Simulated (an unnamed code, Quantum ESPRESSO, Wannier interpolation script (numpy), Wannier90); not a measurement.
# PdRh: spin Hall conductivity from Wannier functions, part 3 of 3

How well does PdRh turn a charge current into a spin current?

Quantum ESPRESSO and Wannier90; PBE, plane waves, spinors with spin–orbit coupling; Wannier interpolation.

So far. Step 9 (Berry-phase sums): The model follows the run's bands within 1.5 eV of the Fermi energy to 4.5 meV r.m.s. and 56 meV at worst, inside the 50 and 400 meV that were set as limits. Step 9 (Berry-phase sums): On the meshes from coarse to fine the spin Hall component z:xy at 300 K reads 958, 984 and 1089 (hbar/e) S/cm. The last step changes it by about 10 %.

In doubt: a PseudoDojo file used here is known to give poor structures and forces, which bears on pressures, cells, forces and phonons.

## Step 10: Spin Hall conductivity by postw90

Level of this step: PBE plane-wave DFT on spinors with spin-orbit coupling, PseudoDojo norm-conserving fully relativistic potentials; Wannier interpolation, rigid bands, intrinsic parts (Wannier90).

postw90 gives one component by its own formula, as a check of size and sign.

w.win reads:

```
(the same file with)
berry = true
berry_task = shc
shc_method = qiao
berry_kmesh = 18 18 18
shc_alpha = 1
shc_beta = 2
shc_gamma = 3
kubo_adpt_smr = false
kubo_smr_fixed_en_width = 0.05
fermi_energy_min = 19.1964
fermi_energy_max = 21.1964
fermi_energy_step = 0.1
```

On the command line:

```
OMP_NUM_THREADS=1 mpirun -n 4 postw90.x w > shc.out
```

The program printed:

```text
[excerpt: banners, tables of k-points and intermediate centres left out]
                                    SYSTEM
                                    ------
                              Lattice Vectors (Ang)
                    a_1     1.379215   0.796290   4.495246
                    a_2    -1.379215   0.796290   4.495246
                    a_3     0.000000  -1.592580   4.495246
                   Unit Cell Volume:      29.62157  (Ang^3)
                        Reciprocal-Space Vectors (Ang^-1)
                    b_1     2.277812   1.315095   0.465913
                    b_2    -2.277812   1.315095   0.465913
                    b_3    -0.000000  -2.630191   0.465913
 *----------------------------------------------------------------------------*
 |   Site       Fractional Coordinate          Cartesian Coordinate (Ang)     |
 +----------------------------------------------------------------------------+
 | pd   1   0.00000   0.00000   0.00000   |    0.00000   0.00000   0.00000    |
 | rh   1   0.50000   0.50000   0.50000   |    0.00000   0.00000   6.74287    |
 *----------------------------------------------------------------------------*
 *-------------------------------- POSTW90 -----------------------------------*
 |  Number of Wannier Functions               :                36             |
 |  Number of electrons per state             :                 1             |
 |  Scissor shift applied to conduction bands :             0.000             |
 |  Number of valence bands                   :       not defined             |
 |  Fermi energy     :      21 steps from   19.196 to   21.196 eV             |
 |  Output verbosity (1=low, 5=high)          :                 1             |
 |  Timing Level (1=low, 5=high)              :                 1             |
[... cut ...]
 +----------------------------------------------------------------------------+
 | Completeness relation is fully satisfied [Eq. (B1), PRB 56, 12847 (1997)]  |
 +----------------------------------------------------------------------------+
 |                  b_k Vectors (Ang^-1) and Weights (Ang^2)                  |
 |                  ----------------------------------------                  |
 |            No.         b_k(x)      b_k(y)      b_k(z)        w_b           |
 |            ---        --------------------------------     --------        |
 +----------------------------------------------------------------------------+
 |                           b_k Directions (Ang^-1)                          |
 |                           -----------------------                          |
 |            No.           x           y           z                         |
 |            ---        --------------------------------                     |
 +----------------------------------------------------------------------------+
 Reading restart information from file w.chk :
 written on   at 01:22:57 ... done
 Reading overlaps from w.mmn in get_AA_R
 Reading spin matrices from w.spn in get_SS_R : Created
 Reading spin matrices from w.spn in get_SHC_R : Created
 Reading overlaps from w.mmn in get_SHC_R
 Properties calculated in module  b e r r y
   * Spin Hall Conductivity
     Qiao's SHC (Phys.Rev.B 98.214402)
     Fermi energy scan
 Calculation started
   k-points       wall      diff
 Interpolation grid: 18 18 18
 Using fixed smearing
       fixed smearing width    0.050 eV
 Output data files related to Spin Hall conductivity:
   * w-shc-fermiscan.dat
 All done: postw90 exiting
```

T = 0 K, mesh [18, 18, 18]. Spin Hall conductivity, z:xy against shift of the Fermi energy, zero at the Fermi energy typed for the model:

```csv
shift of the Fermi energy (eV),"spin Hall conductivity, z:xy ((hbar/e) S/cm)"
-1.000,158
-0.900,274
-0.800,552
-0.700,533
-0.600,690
-0.500,539
-0.400,1048
-0.300,2040
-0.200,1352
-0.100,1121
0.000,915
0.100,1092
0.200,1226
0.300,878
0.400,39.5
0.500,1848
0.600,633
0.700,819
0.800,612
0.900,569
1.000,241
```

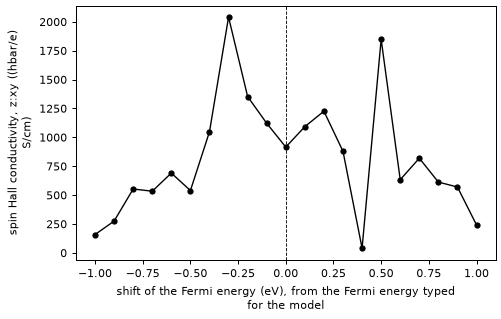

Spin Hall conductivity, z:xy against shift of the Fermi energy.

The scan is centred on the Fermi energy typed for the model. At zero temperature and on this coarse mesh it is a rough check: at zero shift it gives 915, and the dense sum at 300 K gave 1089 for this component. The two also damp close pairs of states differently (0.05 and 0.02 eV), which matters where spin–orbit splittings are that small.

## Step 11: A check by hand

The volume an atom is 14.81 Å³, and its cube root, d = 2.46 Å, serves as a length scale. One conductance quantum over that length gives (e²/h)/d = 3.874×10⁻⁵ S / 2.46×10⁻⁸ cm = 1575 S/cm. The computed 1089 (ħ/e) × S/cm is 0.69 of that. For a sample with a resistivity of 50 μΩ cm (σ = 2×10⁴ S/cm, a value assumed for the example) the spin Hall angle, θ = (2e/ħ) σ_s/σ, would be 2 × 1089/20000 = 11 %; authors who leave out the factor 2 quote half of that.

## Step 12: Results

```json
{
  "spin Hall conductivity z:xy (spin:current,field) at 300 K": "1089 (hbar/e) S/cm",
  "orbital Hall conductivity z:xy at 300 K, atom-centred L of d and f shells and p of p-block atoms": "2194 (hbar/e) S/cm",
  "Wannier functions": "36, miss along the path 4.5 meV r.m.s. near the Fermi energy"
}
```

What this shows: The spin Hall conductivity z:xy is 1089 (hbar/e) S/cm, a sizeable value. Within ±1.0 eV this spin Hall component is largest in size, about 1471, with the Fermi energy shifted by 0.20 eV; away from zero shift the mesh wasn't checked. Along the transition series the intrinsic spin Hall conductivity tends to be negative up to about seven s and d electrons an atom and positive beyond, following the sign of L·S. This crystal has 9.5, and its sign follows the trend. Only the intrinsic part is computed; wherever there are carriers, scattering adds side-jump and skew parts of either sign. The cell comes from a database of computed structures and need not be a phase that has been made.

[Logs and program files are shortened in this print: banners, set-up blocks, solver, clock and traceback lines can be left out without a mark of their own.]

[Logs are printed without paths, hosts, clocks, repeated set-up lines and the standing remarks that a program may print on its own settings, such as how far it seeks lower states.]

[Hosts, paths, dates, database ids (printed as entryN), source tags and the programs' standing remarks are cut or masked in the printed files.]

[Where a cell is said to come from a database of computed structures, the database is the Materials Project.]

[Lattice constants of own cells that a recipe calls measured were typed without a cited source.]

[This study's Quantum ESPRESSO runs used version 7.5.]
